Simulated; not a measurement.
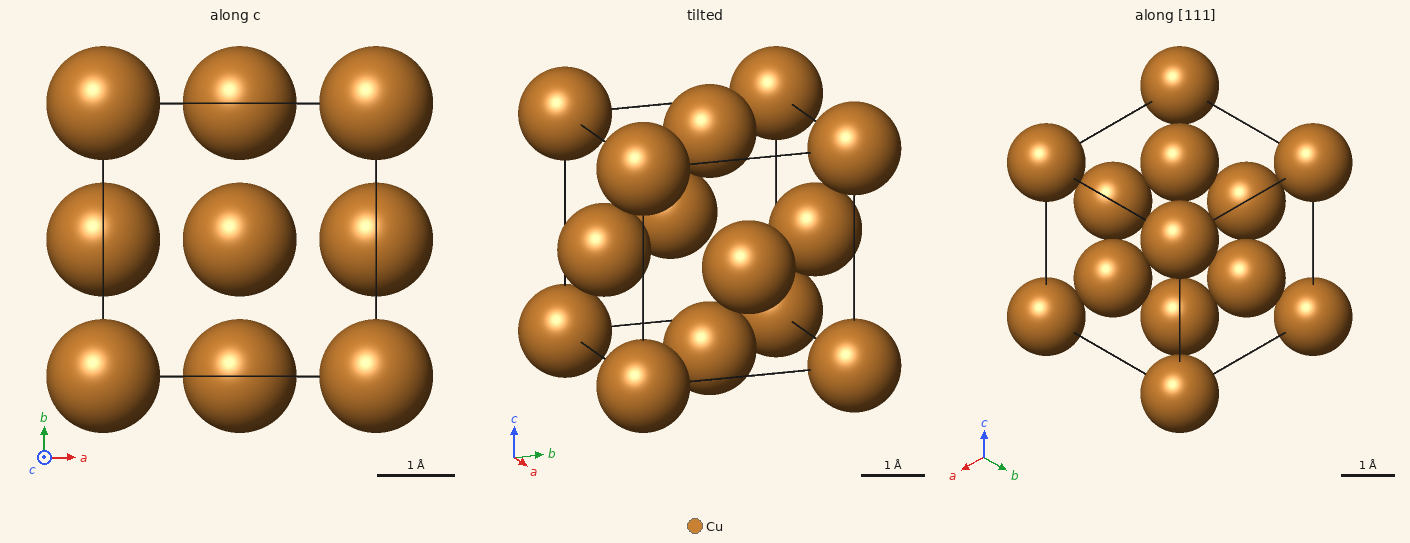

We look at a spheres-only model of the crystal along the c axis, slightly off an axis and along [111]. The lines enclose the conventional unit cell; boundary atoms appear with their images.

- The element is copper.
- The atoms follow space group Fm-3m (No. 225); the Bravais lattice is face-centred cubic.
- This arrangement goes by the name face-centred cubic (Cu type).
- The cell holds four atoms.
- The coordination shell of Cu holds twelve Cu in a cuboctahedral arrangement at about 2.5 Å.

The structure was taken from a structure listed in the Materials Project. Earlier steps of the study may have refined or changed the cell and positions. A calculation with the program used it as input.

At this level of theory the cell isn't at rest (compressed, at 8 GPa), so its distances can differ from those at equilibrium, the more so the softer the solid.

Cost: the PBE single point behind this took 0.34 s on 8 threads of Intel Xeon Platinum 8259CL (Skylake/Cascade Lake), with a peak memory of 0.32 GiB. The host was shared, and the program was a development build.
